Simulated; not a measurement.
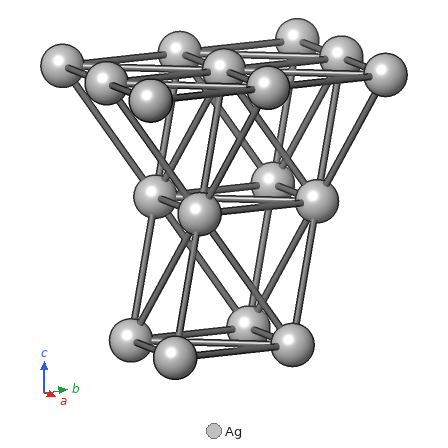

System: CF2 on a slab of content Ag. The picture shows the clean slab (repeated in the plane, vacuum cut away).

Structure:
```
CELL_PARAMETERS angstrom
5.86500 0.00000 0.00000
-2.93250 5.07930 0.00000
0.00000 0.00000 21.78880
ATOMIC_POSITIONS crystal
Ag 0.33333 0.16667 0.39011
Ag 0.33333 0.66667 0.39011
Ag 0.83333 0.16667 0.39011
Ag 0.83333 0.66667 0.39011
Ag 0.66667 0.33333 0.49852
Ag 0.66667 0.83333 0.49852
Ag 0.16667 0.33333 0.49852
Ag 0.16667 0.83333 0.49852
Ag 0.00000 0.50000 0.60685
Ag 0.00000 0.00000 0.60685
Ag 0.50000 0.50000 0.60685
Ag 0.50000 0.00000 0.60685
```

Calculation: adsorption at several starting sites on a slab cut from the named crystal, one adsorbate a surface cell, the lower planes held, the adsorption energy counts from the clean slab and the free, spin-polarised adsorbate, negative where bound, plane waves with PAW datasets, Γ-centred k mesh. Level: PBE, no spin polarisation.

- crystal formula: Ag
- crystal space group number: 225
- Miller index h: 1
- Miller index k: 1
- Miller index l: 1
- top plane: Ag
- bottom plane: Ag
- planes: 3
- surface cell: (2, 2)
- slab thickness as cut: 4.79 Å
- vacuum: 17 Å
- surface area: 29.79 Å²
- wave cutoff: 420 eV
- k mesh: 6×6×1
- occupations: Gaussian
- smearing width: 0.1 eV
- boundary: dipole corrected
- adsorbate: CF2

Sites are named by a rule of distances and placed in fractions of the cell vectors a and b; the slab's top layers relax too; key: 1 = top site at (0.50, 0.00); 2 = hollow site at (0.17, 0.33).

Predict the adsorption energy of each starting site.

The adsorbate slid sideways from no. 2 (by 0.8 Å). Among these starts the lowest is no. 2, at −0.708 eV; no. 1 is 0.136 eV higher.

```tsv
starting site	adsorption energy (eV)	height over highest slab atom (Å)	lateral move (Å)	dipole change (e Å)
no. 1	-0.572	2.115	0.00	0.030
no. 2	-0.708	1.690	0.84	-0.077
```

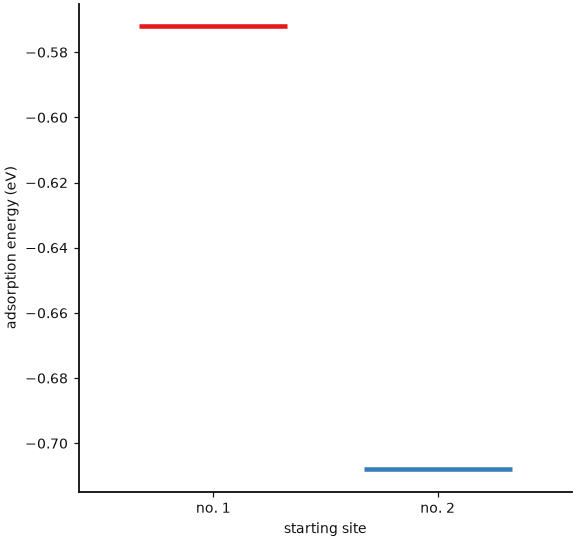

Keep in mind: no spin polarisation, a magnetic state may lie lower; xc potential rough in thin density.

Cost: 3 timed runs behind this (PBE relaxation; inputs of 12 to 15 atoms) took 38 s to 16 min of wall time each, on 4 threads of Intel Xeon Platinum 8488C (Sapphire Rapids). Launch command: `dft run input.yaml --threads 4 --pin off --max-ram 10240MiB --backend cpu --events-out ev --progress --plain --runs-dir out`. The hosts were shared with other jobs. The program was a development build.
